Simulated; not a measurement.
# V_F in CaF2 (Fm-3m), charge +1

Aim: the structure, spin and electronic states of V_F in CaF2 (Fm-3m) with charge +1. The model is a cell of 384 host atoms with 1 F taken out.

Main program and level: unnamed code; plane-wave PAW DFT, PBEsol; relaxation and single points of a defect supercell at fixed charge in a uniform background.

## Step 1: The starting structure

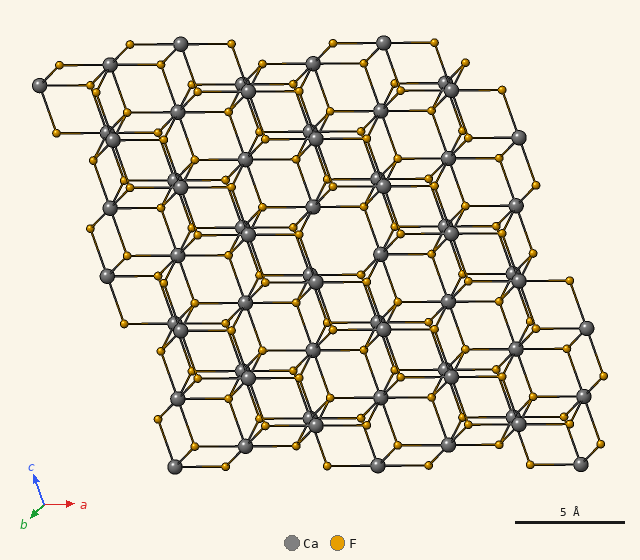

The starting structure, seen in part (calcium grey, fluorine orange). Drawn is a slice 6 Å thick, seen along the normal of the ac plane.

The cell holds 383 atoms: 128 Ca and 255 F. Its edges and angles: a = 18.776 Å, b = 18.776 Å, c = 18.776 Å, α = 109.5°, β = 109.5°, γ = 109.5°. It derives from CaF2 (space group Fm-3m). Nearest the centre at fractional (0.500, 0.500, 0.375): Ca293 at 2.35 Å, Ca290 at 2.35 Å, Ca336 at 2.35 Å, Ca16 at 2.35 Å, F125 at 2.71 Å, F32 at 2.71 Å, F212 at 2.71 Å, F310 at 2.71 Å. The cell carries charge +1.

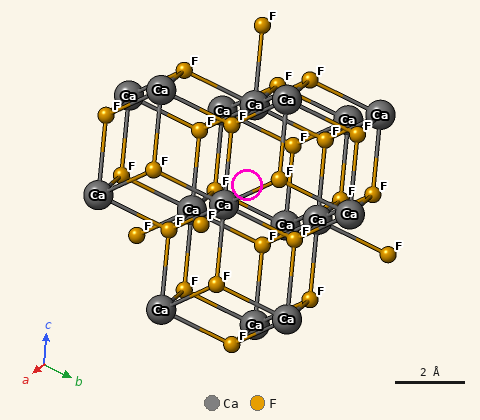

The atoms within 5 Å of the centre. A ring marks the centre wherever it is empty.

Screening for the image-charge correction: ε∞ = 2.32, ε0 = 8.08, computed on the host (DFPT, PBEsol).

The cell's shortest repeat is 18.8 Å.

## Step 2: Relaxing the atoms, PBEsol

Random displacements of about 0.04 Å break the site symmetry at the start, so that the relaxation can reach a distorted minimum if there is one. Forces are taken at the zone centre alone. The cell holds 1 electron fewer than the neutral one, with a uniform background that keeps it neutral on the whole.

Input file qp1.relax/input.yaml:

```yaml
crystal:
  lattice:
    - [-5.42030279, 5.42030279, 5.42030279]
    - [5.42030279, -5.42030279, 5.42030279]
    - [5.42030279, 5.42030279, -5.42030279]
  atoms:
    - { symbol: Ca, position: [0.0, 0.0, 0.0] }
    - { symbol: Ca, position: [0.0, 0.25, 0.75] }
    - { symbol: Ca, position: [0.0, 0.5, 0.5] }
    - { symbol: Ca, position: [0.0, 0.75, 0.25] }
    - { symbol: Ca, position: [0.25, 0.0, 0.75] }
    - { symbol: Ca, position: [0.25, 0.25, 0.5] }
    - { symbol: Ca, position: [0.25, 0.5, 0.25] }
    - { symbol: Ca, position: [0.25, 0.75, 0.0] }
    - { symbol: Ca, position: [0.5, 0.0, 0.5] }
    - { symbol: Ca, position: [0.5, 0.25, 0.25] }
    - { symbol: Ca, position: [0.5, 0.5, 0.0] }
    - { symbol: Ca, position: [0.5, 0.75, 0.75] }
    - { symbol: Ca, position: [0.75, 0.0, 0.25] }
    - { symbol: Ca, position: [0.75, 0.25, 0.0] }
    - { symbol: Ca, position: [0.75, 0.5, 0.75] }
    - { symbol: Ca, position: [0.75, 0.75, 0.5] }
    - { symbol: F, position: [0.0, 0.0, 0.25] }
    - { symbol: F, position: [0.0, 0.25, 0.0] }
    - { symbol: F, position: [0.0, 0.5, 0.75] }
    - { symbol: F, position: [0.0, 0.75, 0.5] }
    - { symbol: F, position: [0.25, 0.0, 0.0] }
    - { symbol: F, position: [0.25, 0.25, 0.75] }
    - { symbol: F, position: [0.25, 0.5, 0.5] }
    - { symbol: F, position: [0.25, 0.75, 0.25] }
    - { symbol: F, position: [0.5, 0.0, 0.75] }
    - { symbol: F, position: [0.5, 0.25, 0.5] }
    - { symbol: F, position: [0.5, 0.5, 0.25] }
    - { symbol: F, position: [0.5, 0.75, 0.0] }
    - { symbol: F, position: [0.75, 0.0, 0.5] }
    - { symbol: F, position: [0.75, 0.25, 0.25] }
    - { symbol: F, position: [0.75, 0.5, 0.0] }
    - { symbol: F, position: [0.75, 0.75, 0.75] }
    - { symbol: F, position: [0.0, 0.0, 0.75] }
    - { symbol: F, position: [0.0, 0.25, 0.5] }
    - { symbol: F, position: [0.0, 0.5, 0.25] }
    - { symbol: F, position: [0.0, 0.75, 0.0] }
    - { symbol: F, position: [0.25, 0.0, 0.5] }
    - { symbol: F, position: [0.25, 0.25, 0.25] }
    - { symbol: F, position: [0.25, 0.5, 0.0] }
    - { symbol: F, position: [0.25, 0.75, 0.75] }
    - { symbol: F, position: [0.5, 0.0, 0.25] }
    - { symbol: F, position: [0.5, 0.25, 0.0] }
    - { symbol: F, position: [0.5, 0.5, 0.75] }
    - { symbol: F, position: [0.5, 0.75, 0.5] }
    - { symbol: F, position: [0.75, 0.0, 0.0] }
    - { symbol: F, position: [0.75, 0.25, 0.75] }
    - { symbol: F, position: [0.75, 0.5, 0.5] }
    - { symbol: F, position: [0.75, 0.75, 0.25] }
  supercell: [2, 2, 2]
  defects: [{ vacancy: 320 }]
total_charge: 1
basis:
  ecutwfc: 420
  xc_grid: 2
hamiltonian:
  xc: pbesol
  pseudopotentials: { kind: paw, paw: { folder: soft_1 }, xc_functional: pbe }
kpoints:
  mp_grid: { grid: [1, 1, 1] }
scf:
  occupations: { method: fixed }
  max_iter: 80
output:
  forces: true
  charged_corrections:
    epsilon: 2.32
    static_epsilon: 8.08
    defect_position: [0.5, 0.5, 0.375]
relax:
  f_tol: 0.02
  max_steps: 60
  random_displacement: { amplitude: 0.04, seed: 364 }
checkpoint:
  write: "../qp1.relax.run"
  compress: false
  write_wavefunctions: true
  write_every: 100000
```

Run with:

```
dft run input.yaml --threads 32 --pin off --max-ram 84787MiB --backend cuda --events-out ev --progress --plain --runs-dir out --max-vram 78GiB
```

Numbers of over 12 decimals in the logs are rounded to 6 here.

Output:

```text
[... repeated set-up lines and file paths are left out, and long positions are rounded to six places ...]
Engine: dft, aarch64-unknown-linux-gnu
Pseudopotentials: kind: paw
Pseudopotential: Ca, paw, valence charge 10, recommended cutoff 420 eV (normal), soft_1/Ca.paw
Pseudopotential: F, paw, valence charge 7, recommended cutoff 420 eV (normal), soft_1/F.paw
Functional definition: PBEsol
  exchange = pbesol_x
  correlation = pbesol_c
[...]
Crystal: 383 atoms, lattice volume = 5095.897 Å³
Basis set: ecut = 420 eV, 99417 PW (Γ), exchange–correlation on 256×256×256 points (8 copies of the dense FFT grid, shifted against one another)
Bands: 1915, of which v1, the nominal top of the filled ones, is band 1532 counted from 1 (1531 counted from 0)
Symmetry: 1 space group operations
k-points: 1
Non-local potential: Ca, projectors of the file, l = 0: 3, l = 1: 2, l = 2: 2
Non-local potential: F, projectors of the file, l = 0: 2, l = 1: 2, l = 2: 1
PAW form: soft (Blöchl's): semilocal exchange-correlation on the pseudo side does not see the compensation charge
PAW frozen core: Ca, regenerated for the run's functional, and the local potential with it (the file was generated under x = pbe(κ = 0.804, μ = 0.219515), c = pbe(β = 0.066725))
PAW frozen core: F, regenerated for the run's functional, and the local potential with it (the file was generated under x = pbe(κ = 0.804, μ = 0.219515), c = pbe(β = 0.066725))
PAW one-centre angular grid: Ca, 110 points (default); XC on 64 Gauss nodes
PAW one-centre angular grid: F, 110 points (default); XC on 64 Gauss nodes
Initial density: superposition of atomic densities (chi_scale 0.1, normalization cell, long waves kept (reshape's long-wave potential 0.30 eV rms))
Initial wavefunctions: pseudopotential atomic-orbital guess
[...]
Functional: x = pbesol(κ = 0.804, μ = 0.123457), c = pbesol(β = 0.046)
SCF iter   1: F=—  HF=-434933.470846 eV  |Δ(HF+E_count)|=         —  Δρ=1.73e-1  dr2=1.44e3  Hψ=5778
preconditioner: auto → Resta (q_TF=auto, 2.507 Å⁻¹)  ε∞=3.8  [insulator: Δε(μ)=1.100 eV  Ē_g=16.496 eV  n_scr=1408 (ndim 8)  ℏωp=27.6 eV  f_vac=0.000  ε∞_Penn≈3.8]
SCF iter   2: F=—  HF=-434561.957309 eV  |Δ(HF+E_count)|=    3.72e2  Δρ=6.63e-2  dr2=1.57e2  Hψ=4362
[...]
SCF iter  10: F=-434516.704704 eV  HF=-434516.704699 eV  |Δ(HF+E_count)|=   4.15e-5  Δρ=7.83e-6  dr2=2.74e-6  Hψ=6212
SCF 1 converged in 10 iterations: F = -434516.704704 eV  dr2 = 2.74e-6
  greatest PAW one-centre occupation: 0.995 electrons in one spin orbital (limit 2), on the Ca atom at site 288 (counted from 0), in its partial waves of l = 0
relax step   1: F+E_penalty+E_count = -434516.70470443 eV  Δ(F+E_penalty+E_count) = +0.000e0 eV  max|allowed force component| = 1.507e0 eV/Å  Δτ_max = 0.0000 Å  (10 SCF iters, dr2 threshold 1.00e-5 eV, accepted)
[... the SCF cycles and remarks between the steps are left out from here to the last step ...]
relax step   2: F+E_penalty+E_count = -434519.47494877 eV  Δ(F+E_penalty+E_count) = -2.770e0 eV  max|allowed force component| = 4.509e-1 eV/Å  Δτ_max = 0.1948 Å  (7 SCF iters, dr2 threshold 1.00e-4 eV, accepted)
relax step   3: F+E_penalty+E_count = -434520.13891158 eV  Δ(F+E_penalty+E_count) = -6.640e-1 eV  max|allowed force component| = 7.803e-2 eV/Å  Δτ_max = 0.1332 Å  (7 SCF iters, dr2 threshold 1.27e-5 eV, accepted)
[...]
SCF iter   1: F=—  HF=-434520.159789 eV  |Δ(HF+E_count)|=         —  Δρ=8.93e-4  dr2=2.88e-2  Hψ=4121
[...]
SCF iter   2: F=—  HF=-434520.151500 eV  |Δ(HF+E_count)|=   8.29e-3  Δρ=3.97e-4  dr2=5.19e-3  Hψ=3194
SCF iter   3: F=—  HF=-434520.159791 eV  |Δ(HF+E_count)|=   8.29e-3  Δρ=7.90e-5  dr2=2.14e-4  Hψ=2806
SCF iter   4: F=—  HF=-434520.148707 eV  |Δ(HF+E_count)|=   1.11e-2  Δρ=4.03e-5  dr2=4.96e-5  Hψ=3072
SCF iter   5: F=—  HF=-434520.149555 eV  |Δ(HF+E_count)|=   8.48e-4  Δρ=9.93e-6  dr2=4.33e-6  Hψ=2944
SCF iter   6: F=—  HF=-434520.149558 eV  |Δ(HF+E_count)|=   2.84e-6  Δρ=2.18e-6  dr2=2.72e-7  Hψ=3069
SCF iter   7: F=—  HF=-434520.149558 eV  |Δ(HF+E_count)|=   4.01e-7  Δρ=2.14e-6  dr2=1.39e-7  Hψ=5148
SCF iter   8: F=-434520.149558 eV  HF=-434520.149558 eV  |Δ(HF+E_count)|=   6.87e-9  Δρ=3.77e-7  dr2=5.78e-9  Hψ=4852
SCF 4 converged in 8 iterations: F = -434520.149558 eV  dr2 = 5.78e-9
[...]
relax step   4: F+E_penalty+E_count = -434520.14955800 eV  Δ(F+E_penalty+E_count) = -1.065e-2 eV  max|allowed force component| = 1.072e-2 eV/Å  Δτ_max = 0.0247 Å  (8 SCF iters, accepted)
[...]
NSCF: frozen V_eff on 1 k-points
the band table was solved once a step of the walk had ended and its energy, with any forces and stress, was formed, with the checks that follow a solve (8067 applications of the Hamiltonian). They found nothing against the state; [...]
SCF converged after 8 iterations
Free energy (F): -434520.149558 eV
Harris-Foulkes:  -434520.149558 eV  (|F-HF|=1.11e-8)
Internal energy: -434520.149558 eV  (E = F + TS)
E sigma→0 (E₀):  -434520.149558 eV
Fermi energy:    3.436642 eV
--- Per-component energies (eV) ---
  E_band       = -23316.757261
  E_kinetic    = 83106.024754
  E_local      = -227851.942423  (includes V_loc(G=0)·N_el)
  E_nonlocal   = 33952.231888
  E_hartree    = 80373.214335
  E_xc         = -35768.882084
  E_vxc        = -45480.775939  (∫ρ·V_xc dr)
  E_paw        = -158503.199970  (= ΣΔE_a)
  E_vpaw       = -27788.904527  (= ΣTr[D̂ρ^β])
  E_aug_tail   = 0.177598  (compensation charges beyond the density's cutoff)
  E_ewald      = -209853.802228
  E_core_change = 26.028571  (= ΣΔE_core)
  E_smearing   = -0.000000  (= −TS)
  E_closure    = -0.000000  (closes the sum)
  E_deformation_potential = 15.410083  (in the stress; not in F)
  Σ components = -434520.149558   (vs F -434520.149558, Δ=0.00e0)
--- Forces (eV/Å), atoms counted from 1 ---
  atom   1  Ca    -0.00008287    -0.00181914    -0.00133196
  atom   2  Ca     0.00054654    -0.00133030    -0.00125849
  [... 4 atoms left out ...]
  [... 377 more lines of this table ...]
  max |Σ_I F_I| component: 1.61e-5 eV/Å
--- Charged-cell corrections in eV (Makov–Payne, q = +1.000 e, ε = 8.080) ---
  F (periodic)     = -434520.149558  (uncorrected; the corrections below are reported, never added to it)
  E_corr1          = +0.149567  (monopole, q²α_M/2εL)
  F Makov-Payne    = -434519.999991  (F + E_corr1; no measured alignment; for a localised charge, not one spread in a band: unchecked)
  no potential alignment in this run, which stands beside a crystal: run the host's input off dft write-host-input, and read the two finished runs by dft place-levels (neither reads a slab, a wire or a sheet, whose cell leaves a vacuum)
--- Band table (eV) ---
  k-point 0: bands = ["-32.4150", "-32.4101", "-32.4098", "-32.4091", "-32.4017", "-32.4011", "-32.3991", "-32.3989", "-32.3986", [... rest cut ...]
--- Relaxed structure (4 steps of the walk, 4 accepted, 0 SCFs on fresh bases) ---
  F+E_penalty+E_count = -434520.14955800 eV   max|allowed force component| = 1.072e-2 eV/Å
  atoms:
    - { symbol: Ca, position: [-0.000823, -0.000764, -0.000523] }
    - { symbol: Ca, position: [0.000160, 0.125076, 0.374966] }
    [... 4 atoms left out ...]
  [... 377 more lines of this table ...]
```

Elapsed: 15 s, on 1 × NVIDIA GB200 with 32 threads of Arm Neoverse V2, shared host; peak memory 6.1 GiB.

The steps of the relaxation:

| step | energy less that of the first step (eV) | largest force component (eV/Å) |
| --- | --- | --- |
| 1 | 0.0000 | 1.5074 |
| 2 | -2.7702 | 0.4509 |
| 3 | -3.4342 | 0.0780 |
| 4 | -3.4449 | 0.0107 |

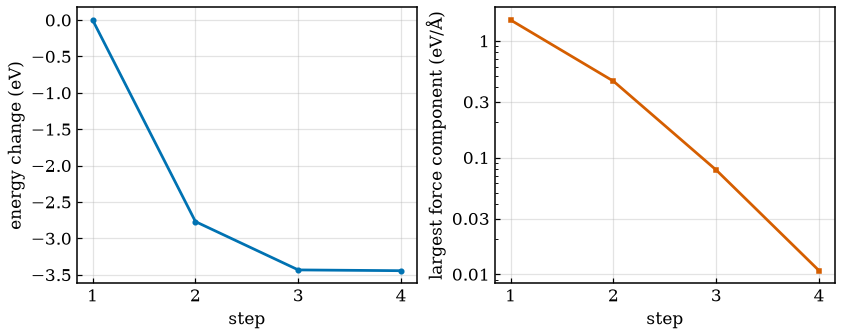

Energy and largest force along the relaxation.

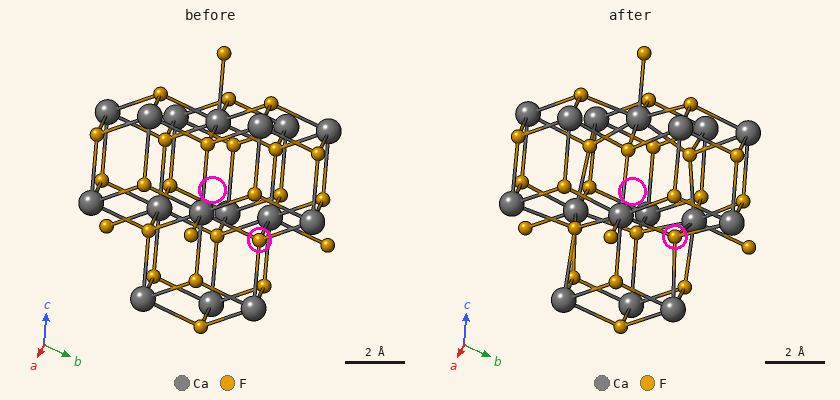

Before and after: the atoms that start within 5 Å of the centre. F310, which moves most, is ringed if it is among them. A ring with no atom in it marks the empty centre.

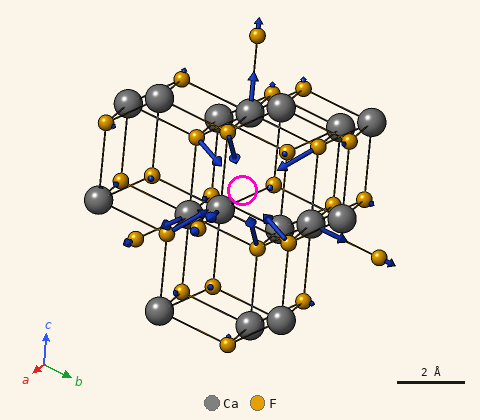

Displacements in the relaxation from the typed sites near the centre, exaggerated; the longest in the cell stands for 0.25 Å. A ring marks the centre wherever it is empty.

The atoms that moved most (Å, from the sites as typed, ahead of the random displacement):

| atom | dx | dy | dz | length |
| --- | --- | --- | --- | --- |
| F310 | 0.001 | 0.001 | -0.252 | 0.252 |
| F212 | 0.252 | 0.000 | -0.001 | 0.252 |
| F125 | 0.000 | 0.252 | -0.001 | 0.252 |
| F32 | 0.000 | 0.000 | 0.251 | 0.251 |
| F353 | -0.251 | -0.001 | -0.001 | 0.251 |
| F356 | 0.001 | -0.251 | 0.001 | 0.251 |
| Ca293 | -0.104 | 0.104 | 0.104 | 0.180 |
| Ca16 | -0.104 | -0.104 | -0.104 | 0.180 |

The largest force component ends at 0.0107 eV/Å, within the tolerance of 0.02 eV/Å. The energy fell by 3.44 eV, counted from the randomly displaced start.

The atoms nearest to the centre after the run:

| atom | distance (Å) |
| --- | --- |
| F310 | 2.458 |
| F212 | 2.458 |
| F356 | 2.458 |
| F32 | 2.459 |
| F125 | 2.459 |
| F353 | 2.459 |
| Ca293 | 2.526 |
| Ca336 | 2.526 |
| Ca290 | 2.527 |
| Ca16 | 2.527 |

[end of part 1 of 2]

[Logs are printed without paths, hosts, clocks, repeated set-up lines and the standing remarks that a program may print on its own settings, such as how far it seeks lower states.]

[Hosts, paths, dates, database ids (printed as entryN), source tags and the programs' standing remarks are cut or masked in the printed files.]

[A defect's name tells the site on which it was built; relaxed atoms can leave that site.]

[For some hosts the program warned that the k-mesh of the response run may be too coarse for force constants and the static dielectric constant; such warnings are not shown here.]
